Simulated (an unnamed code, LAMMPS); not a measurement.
## Site preference of N in place of O in glassy 45P2O5-55ZnO (mol %) (85 atoms)

At which site of glassy 45P2O5-55ZnO (mol %) (85 atoms) does N in place of O cost least, and what about the site decides it?

Program: the unnamed code. Level of theory: Kohn-Sham DFT, PBE, PAW (set soft_2), plane waves. Results are calculated unless marked as measured.

## 1. Starting point

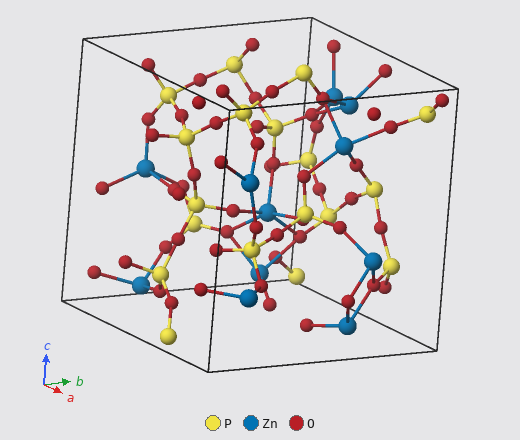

The cell as given, slightly off an axis (phosphorus yellow, zinc blue, oxygen red). Bonds to atoms that aren't drawn are left out.

The cell holds 85 atoms: 18 P, 11 Zn and 56 O. Its edges and angles: a = 10.560 Å, b = 10.560 Å, c = 10.560 Å, α = 90.0°, β = 90.0°, γ = 90.0°. 85 atoms (18 P, 11 Zn, 56 O) placed at random at 3.06 g/cm³, melted at 4000 K for 10 ps at fixed volume with the Morse and Coulomb pair potential with partial charges (Pedone, Malavasi, Menziani, Cormack and Segre, J. Phys. Chem. B 110, 11780 (2006)). Quenched from 4000 K to 300 K at 500 K/ps and fixed volume, held 10 ps at zero pressure, then minimised at fixed cell.

Limits known from the start: The quench rate of 500 K/ps is many orders above laboratory rates, so the cell is likely richer in defects and strain than a real sample. The network of bonds at the start is that of the classical potential that made the cell, and needn't be the one that DFT or experiment would give. The Brillouin zone is sampled at Γ only, in a cell whose shortest periodic width is 11 Å.

## 2. Single point at the start

The forces at the start show how far the geometry lies from a minimum of this functional.

Input file input.yaml:

```yaml
crystal:
  lattice:
    - [10.56003, 0.0, 0.0]
    - [0.0, 10.56003, 0.0]
    - [0.0, 0.0, 10.56003]
  atoms:
    - { symbol: P, position: [0.59262, 0.94055, 0.50962] }
    - { symbol: P, position: [0.36166, 0.31658, 0.44019] }
    - { symbol: P, position: [0.75358, 0.93453, 0.26071] }
    - { symbol: P, position: [0.3999, 0.15807, 0.19624] }
    - { symbol: P, position: [0.62264, 0.31655, 0.8619] }
    - { symbol: P, position: [0.09634, 0.97269, 0.48388] }
    - { symbol: P, position: [0.11453, 0.31986, 0.78938] }
    - { symbol: P, position: [0.7507, 0.31551, 0.37338] }
    - { symbol: P, position: [0.85647, 0.96924, 0.86697] }
    - { symbol: P, position: [0.0849, 0.49859, 0.27664] }
    - { symbol: P, position: [0.62273, 0.06454, 0.02889] }
    - { symbol: P, position: [0.29768, 0.67759, 0.68623] }
    - { symbol: P, position: [0.09493, 0.96308, 0.04128] }
    - { symbol: P, position: [0.34891, 0.91206, 0.34292] }
    - { symbol: P, position: [0.68109, 0.5856, 0.46862] }
    - { symbol: P, position: [0.3862, 0.23196, 0.71122] }
    - { symbol: P, position: [0.11325, 0.59957, 0.88365] }
    - { symbol: P, position: [0.59579, 0.58548, 0.9846] }
    - { symbol: Zn, position: [0.88486, 0.67464, 0.09066] }
    - { symbol: Zn, position: [0.37657, 0.62338, 0.38888] }
    - { symbol: Zn, position: [0.25148, 0.95728, 0.76914] }
    - { symbol: Zn, position: [0.13605, 0.25288, 0.07524] }
    - { symbol: Zn, position: [0.93751, 0.72871, 0.34678] }
    - { symbol: Zn, position: [0.97207, 0.17062, 0.26098] }
    - { symbol: Zn, position: [0.70491, 0.71594, 0.72456] }
    - { symbol: Zn, position: [0.03424, 0.29945, 0.49017] }
    - { symbol: Zn, position: [0.84798, 0.21891, 0.66287] }
    - { symbol: Zn, position: [0.31411, 0.65142, 0.13764] }
    - { symbol: Zn, position: [0.51599, 0.85053, 0.81769] }
    - { symbol: O, position: [0.09326, 0.37675, 0.19998] }
    - { symbol: O, position: [0.61318, 0.06612, 0.57011] }
    - { symbol: O, position: [0.077, 0.08154, 0.12341] }
    - { symbol: O, position: [0.80619, 0.84693, 0.81408] }
    - { symbol: O, position: [0.35507, 0.79766, 0.74289] }
    - { symbol: O, position: [0.11089, 0.85196, 0.12729] }
    - { symbol: O, position: [0.52142, 0.1345, 0.12357] }
    - { symbol: O, position: [0.87717, 0.06372, 0.76314] }
    - { symbol: O, position: [0.73317, 0.31382, 0.77429] }
    - { symbol: O, position: [0.41318, 0.44537, 0.42074] }
    - { symbol: O, position: [0.08208, 0.24214, 0.90312] }
    - { symbol: O, position: [0.3616, 0.55539, 0.71875] }
    - { symbol: O, position: [0.22521, 0.94431, 0.41143] }
    - { symbol: O, position: [0.03063, 0.29643, 0.67764] }
    - { symbol: O, position: [0.10539, 0.45968, 0.83461] }
    - { symbol: O, position: [0.97457, 0.95014, 0.95384] }
    - { symbol: O, position: [0.63692, 0.20652, 0.95713] }
    - { symbol: O, position: [0.49662, 0.2832, 0.79146] }
    - { symbol: O, position: [0.84489, 0.042, 0.27036] }
    - { symbol: O, position: [0.40675, 0.26531, 0.5709] }
    - { symbol: O, position: [0.60446, 0.44642, 0.9271] }
    - { symbol: O, position: [0.22058, 0.30866, 0.45872] }
    - { symbol: O, position: [0.79862, 0.66342, 0.44346] }
    - { symbol: O, position: [0.36394, 0.02245, 0.24562] }
    - { symbol: O, position: [0.13298, 0.97288, 0.62273] }
    - { symbol: O, position: [0.05415, 0.10232, 0.43635] }
    - { symbol: O, position: [0.83237, 0.2721, 0.48499] }
    - { symbol: O, position: [0.60486, 0.84383, 0.61472] }
    - { symbol: O, position: [0.20225, 0.97183, 0.94703] }
    - { symbol: O, position: [0.5886, 0.6829, 0.87735] }
    - { symbol: O, position: [0.31219, 0.22038, 0.1045] }
    - { symbol: O, position: [0.98827, 0.64568, 0.93024] }
    - { symbol: O, position: [0.16832, 0.66848, 0.76414] }
    - { symbol: O, position: [0.70518, 0.45252, 0.40724] }
    - { symbol: O, position: [0.3871, 0.2316, 0.32254] }
    - { symbol: O, position: [0.28506, 0.69278, 0.54518] }
    - { symbol: O, position: [0.3587, 0.78676, 0.27889] }
    - { symbol: O, position: [0.21651, 0.55908, 0.27711] }
    - { symbol: O, position: [0.03322, 0.46972, 0.40737] }
    - { symbol: O, position: [0.71867, 0.60609, 0.05373] }
    - { symbol: O, position: [0.4591, 0.93235, 0.44] }
    - { symbol: O, position: [0.99346, 0.59548, 0.22024] }
    - { symbol: O, position: [0.2114, 0.60657, 0.98632] }
    - { symbol: O, position: [0.66156, 0.97458, 0.15317] }
    - { symbol: O, position: [0.67128, 0.57241, 0.61141] }
    - { symbol: O, position: [0.68002, 0.92368, 0.38922] }
    - { symbol: O, position: [0.75836, 0.02416, 0.96198] }
    - { symbol: O, position: [0.25585, 0.29002, 0.75349] }
    - { symbol: O, position: [0.48112, 0.59517, 0.06884] }
    - { symbol: O, position: [0.53659, 0.98342, 0.94408] }
    - { symbol: O, position: [0.00754, 0.86842, 0.44587] }
    - { symbol: O, position: [0.82234, 0.81696, 0.21805] }
    - { symbol: O, position: [0.63649, 0.23553, 0.34836] }
    - { symbol: O, position: [0.8385, 0.311, 0.2601] }
    - { symbol: O, position: [0.56742, 0.65331, 0.41354] }
    - { symbol: O, position: [0.36853, 0.09234, 0.72566] }
kpoints:
  mp_grid: { grid: [1, 1, 1] }
hamiltonian:
  xc: pbe
scf:
  occupations: { method: fermi_dirac, width: 0.05 }
output:
  forces: true
```

Command:

```console
> dft run input.yaml --threads 4 --pin off --max-ram 8192MiB --backend cpu --events-out ev --progress --plain --runs-dir out
```

Numbers of over 12 decimals in the logs are rounded to 6 here.

What it wrote:

```text
[...]
Pseudopotentials: kind: paw
Pseudopotential: P, paw, valence charge 5, recommended cutoff 420 eV (normal), P.paw
Pseudopotential: Zn, paw, valence charge 12, recommended cutoff 420 eV (normal), Zn.paw
Pseudopotential: O, paw, valence charge 6, recommended cutoff 420 eV (normal), O.paw
[...]
Crystal: 85 atoms, lattice volume = 1177.594 Å³
Basis set: ecut = 420 eV, 22983 PW (Γ), exchange–correlation on 144×144×144 points (8 copies of the dense FFT grid, shifted against one another)
Bands: 364, of which v1, the nominal top of the filled ones, is band 279 counted from 1 (278 counted from 0)
Symmetry: 1 space group operations
Space group: P1 (ITA 1), of the structure as read, at distance tolerance 1.1e-4 Å
k-points: 1
[...]
Initial density: superposition of atomic densities (neutral atoms: chi_scale 0, normalization atom), corrected by the library's trained network
Initial wavefunctions: pseudopotential atomic-orbital guess
[...]
SCF iter   1: F=—  HF=-81901.728054 eV  |F-HF|=—  |Δ(HF+E_count)|=         —  Δρ=4.60e-3  dr2=3.93e-1  ethr=1.77e-3  ⟨swp⟩=6.0  Hψ=1787  notcnv=0  defer=73
preconditioner: auto → Resta (q_TF=auto, 2.409 Å⁻¹)  ε∞=3.8  [insulator: Δε(μ)=2.201 eV  Ē_g=15.393 eV  σ=0.050 eV  W_gap=1.00  n_scr=256 (ndim 8)  ℏωp=25.6 eV  f_vac=0.209  D(μ)=0.00/eV (n_scr^D=0)  ε∞_Penn≈3.8]
SCF iter   2: F=—  HF=-81901.644874 eV  |F-HF|=—  |Δ(HF+E_count)|=   8.32e-2  Δρ=2.34e-3  dr2=9.68e-2  ethr=7.05e-5  ⟨swp⟩=3.0  Hψ=652  notcnv=0  defer=78
SCF iter   3: F=—  HF=-81901.622761 eV  |F-HF|=—  |Δ(HF+E_count)|=   2.21e-2  Δρ=1.04e-3  dr2=3.03e-2  ethr=1.73e-5  ⟨swp⟩=3.0  Hψ=514  notcnv=0  defer=37
automatic band count: iteration 3 solves 323 bands in place of 364: the levels show a gap, and the empty bands left out lie too high to hold charge; the band table lists the bands solved (type scf.n_extra_bands for more)
SCF iter   4: F=—  HF=-81901.613370 eV  |F-HF|=—  |Δ(HF+E_count)|=   9.39e-3  Δρ=4.75e-4  dr2=3.32e-3  ethr=5.42e-6  ⟨swp⟩=3.0  Hψ=536  notcnv=0  defer=37
SCF iter   5: F=—  HF=-81901.612837 eV  |F-HF|=—  |Δ(HF+E_count)|=   5.33e-4  Δρ=2.66e-4  dr2=7.27e-4  ethr=5.96e-7  ⟨swp⟩=3.0  Hψ=736  notcnv=0  defer=37
[...]
SCF iter  10: F=—  HF=-81901.614238 eV  |F-HF|=—  |Δ(HF+E_count)|=   3.68e-8  Δρ=3.39e-6  dr2=1.43e-7  ethr=1.35e-10  ⟨swp⟩=3.0  Hψ=552  notcnv=0  defer=37
SCF iter  11: F=-81901.614238 eV  HF=-81901.614238 eV  |F-HF|=4.96e-9  |Δ(HF+E_count)|=   1.06e-8  Δρ=1.19e-6  dr2=2.14e-8  ethr=1.79e-11  ⟨swp⟩=5.0  Hψ=1113  notcnv=0
SCF 1 converged in 11 iterations: F = -81901.614238 eV  dr2 = 2.14e-8
[...]
SCF converged after 11 iterations
Free energy (F): -81901.614238 eV
Harris-Foulkes:  -81901.614238 eV  (|F-HF|=4.96e-9)
Internal energy: -81901.614238 eV  (E = F + TS)
E sigma→0 (E₀):  -81901.614238 eV
Entropy (-TS):   -0.000001 eV (-0.000 meV/atom)
Fermi energy:    5.047653 eV
--- Per-component energies (eV) ---
[...]
Σ components = -81901.614238   (vs F -81901.614238, Δ=0.00e0)
--- Forces (eV/Å), atoms counted from 1 ---
  atom   1  P      1.36032514     2.68140645     2.27262942
  atom   2  P     -3.69733594     3.23643876    -0.06706851
  atom   3  P      2.27003586     2.67324347    -0.26538302
  atom   4  P     -1.07162193     0.63647005    -0.54118939
[...]
atom  85  O      0.91878616     0.36879640     0.19221487
  max |Σ_I F_I| component: 3.52e-5 eV/Å
```

Elapsed: 9.8 s, on 4 threads of AMD EPYC 7R13 (Zen 3), shared host; peak memory 1.6 GiB; 36 s of CPU time.

The r.m.s. force at the start is 1.2 eV/Å.

## 3. Relaxation

With the cell held, the atoms are moved downhill towards a nearby minimum.

Input file input.yaml:

```yaml
crystal:
  lattice:
    - [10.56003, 0.0, 0.0]
    - [0.0, 10.56003, 0.0]
    - [0.0, 0.0, 10.56003]
  atoms:
    [... the 85 atom lines of step 2 ...]
kpoints:
  mp_grid: { grid: [1, 1, 1] }
hamiltonian:
  xc: pbe
scf:
  occupations: { method: fermi_dirac, width: 0.05 }
output:
  forces: true
relax:
  f_tol: 0.05
  max_steps: 120
```

What it wrote:

```text
[...]
Crystal: 85 atoms, lattice volume = 1177.594 Å³
Basis set: ecut = 420 eV, 22983 PW (Γ), exchange–correlation on 144×144×144 points (8 copies of the dense FFT grid, shifted against one another)
Bands: 364, of which v1, the nominal top of the filled ones, is band 279 counted from 1 (278 counted from 0)
Symmetry: 1 space group operations
[...]
k-points: 1
[...]
SCF iter   1: F=—  HF=-81901.728055 eV  |F-HF|=—  |Δ(HF+E_count)|=         —  Δρ=4.60e-3  dr2=3.93e-1  ethr=1.77e-3  ⟨swp⟩=6.0  Hψ=1787  notcnv=0  defer=73
[...]
SCF iter   7: F=-81901.614230 eV  HF=-81901.614231 eV  |F-HF|=1.11e-6  |Δ(HF+E_count)|=   1.84e-5  Δρ=4.36e-5  dr2=2.05e-5  ethr=1.12e-8  ⟨swp⟩=5.0  Hψ=1262  notcnv=0
SCF 1 converged in 7 iterations: F = -81901.614230 eV  dr2 = 2.05e-5
[...]
relax step   1: F+E_penalty+E_count = -81901.61422969 eV  Δ(F+E_penalty+E_count) = +0.000e0 eV  max|allowed force component| = 4.592e0 eV/Å  Δτ_max = 0.0000 Å  (7 SCF iters, dr2 threshold 6.25e-5 eV, accepted)
[...]
relax step   2: F+E_penalty+E_count = -81904.16432591 eV  Δ(F+E_penalty+E_count) = -2.550e0 eV  max|allowed force component| = 3.395e0 eV/Å  Δτ_max = 0.0996 Å  (7 SCF iters, dr2 threshold 1.00e-4 eV, accepted)
[...]
relax step   3: F+E_penalty+E_count = -81907.00399418 eV  Δ(F+E_penalty+E_count) = -2.840e0 eV  max|allowed force component| = 9.137e-1 eV/Å  Δτ_max = 0.1999 Å  (8 SCF iters, dr2 threshold 1.00e-4 eV, accepted)
relax step   4: F+E_penalty+E_count = -81907.65623434 eV  Δ(F+E_penalty+E_count) = -6.522e-1 eV  max|allowed force component| = 8.459e-1 eV/Å  Δτ_max = 0.1406 Å  (7 SCF iters, dr2 threshold 6.05e-5 eV, accepted)
relax step   5: F+E_penalty+E_count = -81908.09387318 eV  Δ(F+E_penalty+E_count) = -4.376e-1 eV  max|allowed force component| = 7.075e-1 eV/Å  Δτ_max = 0.1143 Å  (7 SCF iters, dr2 threshold 5.18e-5 eV, accepted)
relax step   6: F+E_penalty+E_count = -81908.77767595 eV  Δ(F+E_penalty+E_count) = -6.838e-1 eV  max|allowed force component| = 6.452e-1 eV/Å  Δτ_max = 0.2000 Å  (8 SCF iters, dr2 threshold 1.00e-4 eV, accepted)
relax step   7: F+E_penalty+E_count = -81909.10676773 eV  Δ(F+E_penalty+E_count) = -3.291e-1 eV  max|allowed force component| = 3.956e-1 eV/Å  Δτ_max = 0.1949 Å  (7 SCF iters, dr2 threshold 1.00e-4 eV, accepted)
relax step   8: F+E_penalty+E_count = -81909.34837421 eV  Δ(F+E_penalty+E_count) = -2.416e-1 eV  max|allowed force component| = 4.662e-1 eV/Å  Δτ_max = 0.2000 Å  (7 SCF iters, dr2 threshold 5.88e-5 eV, accepted)
relax step   9: F+E_penalty+E_count = -81909.51207567 eV  Δ(F+E_penalty+E_count) = -1.637e-1 eV  max|allowed force component| = 5.500e-1 eV/Å  Δτ_max = 0.1996 Å  (7 SCF iters, dr2 threshold 8.17e-5 eV, accepted)
relax step  10: F+E_penalty+E_count = -81909.72381547 eV  Δ(F+E_penalty+E_count) = -2.117e-1 eV  max|allowed force component| = 4.284e-1 eV/Å  Δτ_max = 0.2000 Å  (7 SCF iters, dr2 threshold 1.00e-4 eV, accepted)
relax step  11: F+E_penalty+E_count = -81909.87079393 eV  Δ(F+E_penalty+E_count) = -1.470e-1 eV  max|allowed force component| = 2.085e-1 eV/Å  Δτ_max = 0.2000 Å  (7 SCF iters, dr2 threshold 1.00e-4 eV, accepted)
relax step  12: F+E_penalty+E_count = -81909.97406608 eV  Δ(F+E_penalty+E_count) = -1.033e-1 eV  max|allowed force component| = 2.054e-1 eV/Å  Δτ_max = 0.2000 Å  (8 SCF iters, dr2 threshold 1.03e-5 eV, accepted)
relax step  13: F+E_penalty+E_count = -81910.02793852 eV  Δ(F+E_penalty+E_count) = -5.387e-2 eV  max|allowed force component| = 6.499e-1 eV/Å  Δτ_max = 0.1935 Å  (8 SCF iters, dr2 threshold 9.99e-6 eV, accepted)
relax step  14: F+E_penalty+E_count = -81910.11602060 eV  Δ(F+E_penalty+E_count) = -8.808e-2 eV  max|allowed force component| = 3.874e-1 eV/Å  Δτ_max = 0.2000 Å  (7 SCF iters, dr2 threshold 1.00e-4 eV, accepted)
relax step  15: F+E_penalty+E_count = -81910.16374398 eV  Δ(F+E_penalty+E_count) = -4.772e-2 eV  max|allowed force component| = 6.510e-1 eV/Å  Δτ_max = 0.1972 Å  (7 SCF iters, dr2 threshold 5.33e-5 eV, accepted)
relax step  16: F+E_penalty+E_count = -81910.30403412 eV  Δ(F+E_penalty+E_count) = -1.403e-1 eV  max|allowed force component| = 6.553e-1 eV/Å  Δτ_max = 0.2000 Å  (7 SCF iters, dr2 threshold 1.00e-4 eV, accepted)
relax step  17: F+E_penalty+E_count = -81910.36501772 eV  Δ(F+E_penalty+E_count) = -6.098e-2 eV  max|allowed force component| = 7.381e-1 eV/Å  Δτ_max = 0.1612 Å  (7 SCF iters, dr2 threshold 1.00e-4 eV, accepted)
relax step  18: F+E_penalty+E_count = -81910.55744760 eV  Δ(F+E_penalty+E_count) = -1.924e-1 eV  max|allowed force component| = 5.925e-1 eV/Å  Δτ_max = 0.2000 Å  (7 SCF iters, dr2 threshold 1.00e-4 eV, accepted)
relax step  19: F+E_penalty+E_count = -81910.52309407 eV  Δ(F+E_penalty+E_count) = +3.435e-2 eV  max|allowed force component| = 1.271e0 eV/Å  Δτ_max = 0.1937 Å  (7 SCF iters, dr2 threshold 1.00e-4 eV, rejected (line search))
relax step  20: F+E_penalty+E_count = -81910.63281731 eV  Δ(F+E_penalty+E_count) = -7.537e-2 eV  max|allowed force component| = 1.607e-1 eV/Å  Δτ_max = 0.0969 Å  (11 SCF iters, accepted)
relax step  21: F+E_penalty+E_count = -81910.66419330 eV  Δ(F+E_penalty+E_count) = -3.138e-2 eV  max|allowed force component| = 1.378e-1 eV/Å  Δτ_max = 0.1000 Å  (10 SCF iters, accepted)
relax step  22: F+E_penalty+E_count = -81910.67528398 eV  Δ(F+E_penalty+E_count) = -1.109e-2 eV  max|allowed force component| = 1.194e-1 eV/Å  Δτ_max = 0.0580 Å  (9 SCF iters, accepted)
relax step  23: F+E_penalty+E_count = -81910.62384167 eV  Δ(F+E_penalty+E_count) = +5.144e-2 eV  max|allowed force component| = 3.697e-1 eV/Å  Δτ_max = 0.2000 Å  (8 SCF iters, dr2 threshold 1.05e-5 eV, rejected (line search))
relax step  24: F+E_penalty+E_count = -81910.69376839 eV  Δ(F+E_penalty+E_count) = -1.848e-2 eV  max|allowed force component| = 7.157e-2 eV/Å  Δτ_max = 0.0975 Å  (10 SCF iters, accepted)
relax step  25: F+E_penalty+E_count = -81910.69637131 eV  Δ(F+E_penalty+E_count) = -2.603e-3 eV  max|allowed force component| = 5.976e-2 eV/Å  Δτ_max = 0.0129 Å  (8 SCF iters, accepted)
relax step  26: F+E_penalty+E_count = -81910.67885529 eV  Δ(F+E_penalty+E_count) = +1.752e-2 eV  max|allowed force component| = 2.014e-1 eV/Å  Δτ_max = 0.1494 Å  (10 SCF iters, rejected (line search))
[...]
relax step  27: F+E_penalty+E_count = -81910.70047642 eV  Δ(F+E_penalty+E_count) = -4.105e-3 eV  max|allowed force component| = 3.204e-2 eV/Å  Δτ_max = 0.0527 Å  (9 SCF iters, accepted)
SCF converged after 9 iterations
Free energy (F): -81910.700476 eV
[...]
Internal energy: -81910.700476 eV  (E = F + TS)
E sigma→0 (E₀):  -81910.700476 eV
Fermi energy:    4.954170 eV
[...]
--- Forces (eV/Å), atoms counted from 1 ---
  atom   1  P      0.00191790    -0.02416512    -0.00659333
  atom   2  P     -0.02904938    -0.00242858    -0.02075674
  atom   3  P     -0.00592573     0.00569184    -0.02229002
  atom   4  P     -0.01785970    -0.02284306    -0.00218992
  atom   5  P      0.00369099    -0.01871490     0.00884154
  atom   6  P     -0.01875150    -0.00650361    -0.00368260
  atom   7  P     -0.00117013    -0.00555096    -0.00817681
  atom   8  P     -0.02441998     0.01998488    -0.00403640
  atom   9  P      0.00389559     0.02864923    -0.00285947
  atom  10  P      0.03203883    -0.00480052    -0.01445551
  atom  11  P     -0.01429122    -0.00740379    -0.00060030
  atom  12  P     -0.01444542    -0.00708636    -0.00487178
  atom  13  P      0.00619996    -0.00375614     0.00733525
  atom  14  P     -0.00661628     0.00598503     0.02846601
[...]
atom  84  O      0.00587646    -0.01538964    -0.00748314
  atom  85  O      0.00524460    -0.00908760    -0.00012055
  max |Σ_I F_I| component: 1.29e-4 eV/Å
--- Relaxed structure (27 steps of the walk, 24 accepted, 0 SCFs on fresh bases) ---
  F+E_penalty+E_count = -81910.70047642 eV   max|allowed force component| = 3.204e-2 eV/Å
  atoms:
    - { symbol: P, position: [0.617160, 0.925552, 0.519786] }
    - { symbol: P, position: [0.370783, 0.315264, 0.418831] }
    - { symbol: P, position: [0.737301, 0.893808, 0.261207] }
    - { symbol: P, position: [0.413794, 0.135582, 0.206626] }
[...]
- { symbol: O, position: [0.332921, 0.155085, 0.727237] }
```

It took 3.4 min on 4 threads; peak memory 1.6 GiB.

The relaxation converged after 27 steps, 9.09 eV below its start, with a largest force component of 0.032 eV/Å.

(Continued in part 2 of 3.)

[Logs are printed without paths, hosts, clocks, repeated set-up lines and the standing remarks that a program may print on its own settings, such as how far it seeks lower states.]

[Hosts, paths, dates, database ids (printed as entryN), source tags and the programs' standing remarks are cut or masked in the printed files.]
